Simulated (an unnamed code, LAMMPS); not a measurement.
# Settings and their price: amorphous 63SiO2-37Rb2O (mol %) (105 atoms)

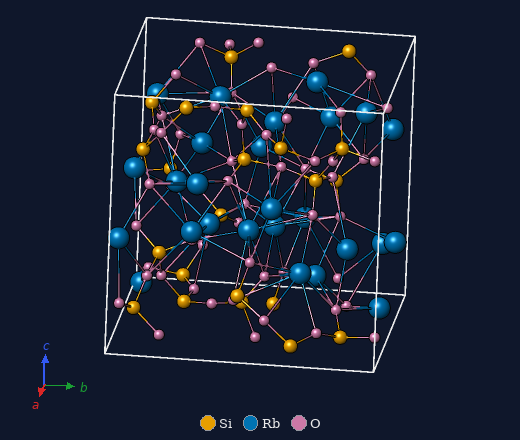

The cell (silicon orange, rubidium blue, oxygen pink).

Density of this cell: 3.62 g/cm³. The cell holds 105 atoms: 22 Si, 26 Rb and 57 O. Cell: a = 11.982 Å, b = 11.982 Å, c = 11.982 Å, α = 90.0°, β = 90.0°, γ = 90.0°. 105 atoms (22 Si, 26 K, 57 O) placed at random at 2.46 g/cm³, melted at 5000 K for 10 ps at fixed volume with the Morse and Coulomb pair potential with partial charges (Pedone, Malavasi, Menziani, Cormack and Segre, J. Phys. Chem. B 110, 11780 (2006)). Quenched from 5000 K to 300 K at 100 K/ps and fixed volume, held 10 ps at zero pressure, then minimised at fixed cell. Then K was replaced by Rb and the cell scaled by 1.013 (the potential has no terms for the new elements, so the cell is a start for a DFT relaxation).

Geometry: as built.

Reference run: Kohn-Sham DFT, PBE, PAW (set soft_2), plane waves (unnamed code), cutoff 420 eV, Γ point, fermi-dirac smearing of 0.025 eV.

* r.m.s. force component: 0.6266 eV/Å
* pressure: 5.71 GPa
* gap (highest filled to lowest empty level): 2.68 eV
* SCF cycles: 10
* time: 22 s on 4 threads of Intel Xeon Platinum 8488C (Sapphire Rapids), shared host

Q: Estimate how much each variant changes the results, and its time and memory.
- support functions medium
- cutoff 200 eV
- accuracy high
- spin polarised
- cutoff 300 eV
- functional r2SCAN (500 eV)
- functional PBEsol
- functional revPBE
- scf.initial_density.chi_scale = 0.0

Each row is set against the plane-wave reference (Kohn-Sham DFT, PBE, PAW (set soft_2), plane waves; r.m.s. force component 0.627 eV/Å). Energies are set beside the reference only for runs with its functional, potentials and electron count. The program adds a Pulay correction for the finite basis to its stress, so pressure follows the cutoff otherwise than in a code without one. Times are for 4 threads of Intel Xeon Platinum 8488C (Sapphire Rapids), shared host. The reference's time includes ELF and grids, which some other runs skip.

```
                                run  Δ force, r.m.s. (meV/Å)  share of r.m.s. force (%)  Δ energy (meV/atom)  Δ pressure (GPa)  Δ gap (eV)  cycles     time  host memory (GiB)
                          reference                        -                          -                    -                 -           -      10     22 s                2.4
           support functions medium                    0.476                     0.0759                -4.30            0.0022     -0.0012      16  2.7 min                4.3
                      cutoff 200 eV                      219                       35.0                 3624              2.93      -0.188      11    8.6 s                1.1
                      accuracy high                    0.008                     0.0013                    0                 0           0      12     21 s                2.5
                   spin polarised §                    0.011                     0.0017                    0                 0           0      15     28 s                3.6
                      cutoff 300 eV                     13.3                       2.13                  241            -0.149     -0.0127      10     12 s                1.7
         functional r2SCAN (500 eV)                      159                       25.4                    -             -3.35       0.470      10     43 s                4.8
                  functional PBEsol                     54.0                       8.62                    -             -2.89      0.0635      10     19 s                2.4
                  functional revPBE                     42.1                       6.71                    -              2.28       0.186      10     21 s                2.4
scf.initial_density.chi_scale = 0.0                    0.014                     0.0023                    0                 0      1.0e-4      13     22 s                2.3
```

§ No starting moments were typed, so this run doesn't test for magnetism.

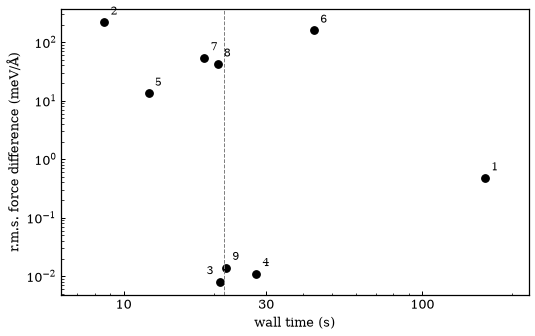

Force difference from the reference against wall time; the dashed line marks the reference's time. Points: 1 support functions medium; 2 cutoff 200 eV; 3 accuracy high; 4 spin polarised; 5 cutoff 300 eV; 6 functional r2SCAN (500 eV); 7 functional PBEsol; 8 functional revPBE; 9 scf.initial_density.chi_scale = 0.0.

Among the changes of functional, dispersion, potentials or spin set against this reference that can be judged, functional r2SCAN (500 eV) moves the forces most, by 159 meV/Å r.m.s. (25 %). Left aside, for changing more than the model or being in doubt: spin polarised (0.011 meV/Å). Among numerical settings the force difference runs from 0.008 meV/Å (accuracy high) to 219 meV/Å (cutoff 200 eV). At 105 atoms the run with support functions medium takes roughly 7.5 times the time of plane waves (whose run also made extra analyses, so the like-for-like ratio is larger), in 16 SCF cycles against 10. In energy the support functions at preset levels lie below plane waves at 420 eV. Their grid holds more waves than that cutoff, so part of the difference is likely the reference's own basis error. 

[Logs are printed without paths, hosts, clocks, repeated set-up lines and the standing remarks that a program may print on its own settings, such as how far it seeks lower states.]

[Hosts, paths, dates, database ids (printed as entryN), source tags and the programs' standing remarks are cut or masked in the printed files.]
